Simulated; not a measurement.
# How far exchange reaches in MnPd

MnPd in the tetragonal space group P4/mmm; a = 2.877 Å and c = 3.585 Å. The couplings belong to the antiferromagnetic state, computed with PBEsol (a plane-wave cutoff of 420 eV and 7 × 14 × 12 k-points for the magnetic cell of 4 atoms); the moments are 3.81 μB on Mn, counted near the atoms alone. They come from small turns of the moments, whose directions were held while everything else could respond. Energies follow E = −Σ J(ij) e(i)·e(j) over all i ≠ j (each pair enters twice) with unit vectors e; J > 0 favours parallel moments.

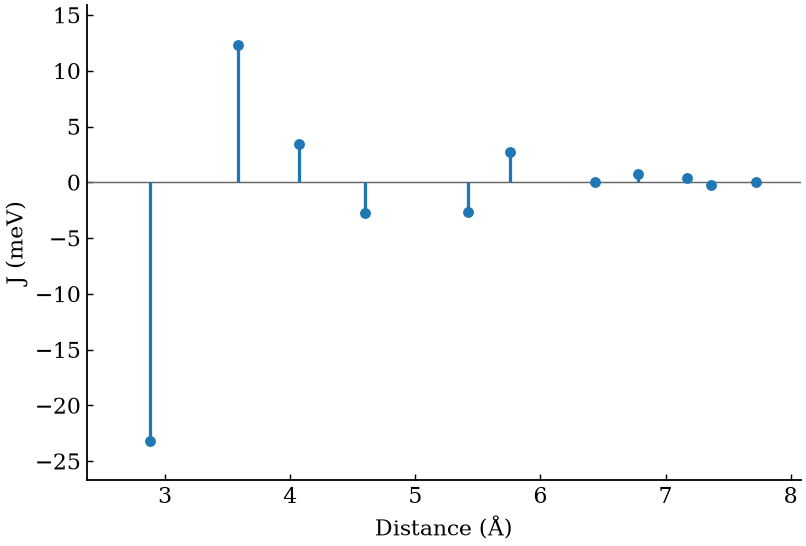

Pairs Mn–Mn at 2.88 Å (4 neighbours) have the strongest coupling: −23.2 meV, which favours antiparallel moments. The next strongest, 12.3 meV at 3.58 Å, favours parallel moments. No pair farther apart than 5.75 Å has more than a tenth of the largest coupling. As a check, the couplings were set against total energies of other collinear orders: the costliest of the four lies 273.1 meV a magnetic atom above this state in self-consistent runs, and 240.2 meV by the couplings. The measured Néel temperature is about 780 K (arXiv:2003.11569), though the pattern of that order isn't compared here.

What the underlying runs cost (PBEsol, spin-polarised, MnPd, cutoff 420 eV), all on 4 threads of Arm Neoverse V1, shared host:

| run | atoms | k-mesh | wall time |
| --- | --- | --- | --- |
| SCF | 2 | 14×14×12 | 5.7 s |
| SCF | 4 | 13×13×13 | 7.4 s |
| SCF | 4 | 13×11×11 | 11 s |
| SCF | 4 | 14×7×12 | 11 s |
| SCF, exchange couplings and bands, from a saved state | 4 | 7×14×12 | 16 min |

Each time is that of one step. Some steps read the files of earlier runs, which need not all be listed here.
